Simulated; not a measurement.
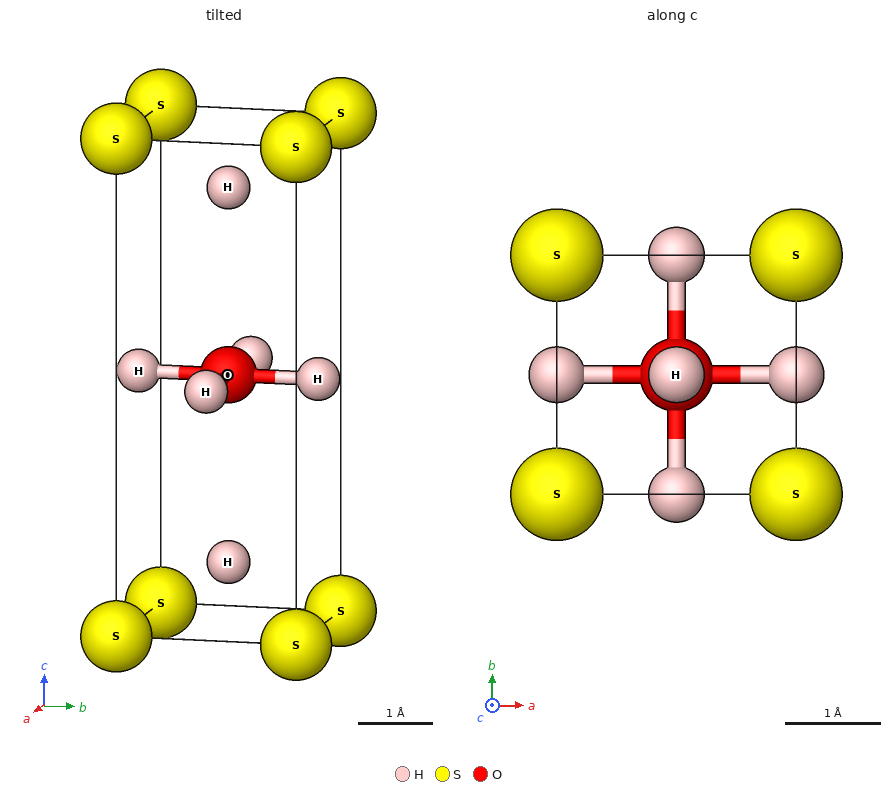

The crystal in a ball-and-stick representation, seen slightly off an axis and along the c axis. One conventional unit cell is framed, with atoms on its boundary repeated. Cell: a = 2.52 Å, b = 2.52 Å, c = 6.89 Å, α = 90.00°, β = 90.00°, γ = 90.00°.

The initial geometry was a structure type filled with these elements by a generator (whether the compound takes this form wasn't checked). Earlier steps of the study, as a rule a relaxation of our own, may have changed the cell and positions, so they can lie some per cent off the listed ones. It was the input of a calculation with the program.

What structure is drawn here?

Answer. The formula is H4SO. It is primitive tetragonal, space group P4/mmm (No. 123). The cell comprises 1 formula unit: 4 H, 1 S, 1 O. By contacts within bonding range, the coordination numbers are H 0 to 2 (mean 1.0) and O 4.

Method: DFT PBE+D3(BJ), scalar-relativistic, plane waves, PAW; plane waves up to 420 eV, Brillouin-zone sampling on a 14×14×6 mesh, Gaussian smearing of 0.1 eV, no spin polarisation.

What is the electronic character?

Answer. A metal: bands cross the Fermi level.

List the Bader charges.

Answer. H +0.06 to +0.63 e; S -0.14 e; O -1.25 e.

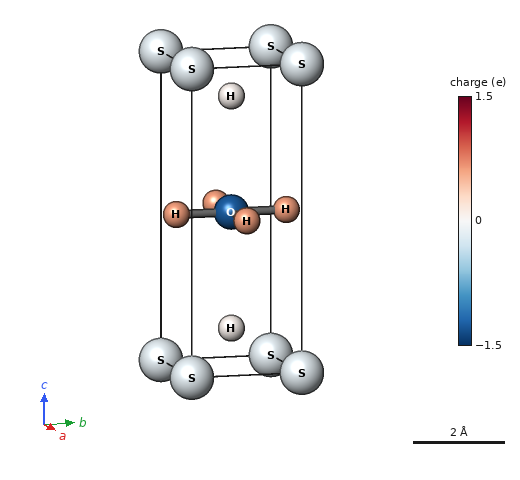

The atoms coloured by those charges. The run's cell of 6 atoms is drawn.

Does this geometry sit at a stationary point of the energy?

Answer. Yes. All forces vanish to within 0.01 eV/Å. The pressure is 0.0 GPa, close to zero.

Cost: the PBE+D3(BJ) single point behind this (6 atoms in its input) took 1.9 min on one thread of Intel Xeon at 2.5 GHz (Skylake/Cascade Lake), with a peak memory of 0.43 GiB. Command: `dft run input.yaml --threads 1 --pin off --max-ram 2560MiB --backend cpu --events-out ev --progress --plain --runs-dir out`. The host was shared with other jobs. The program was a development build.
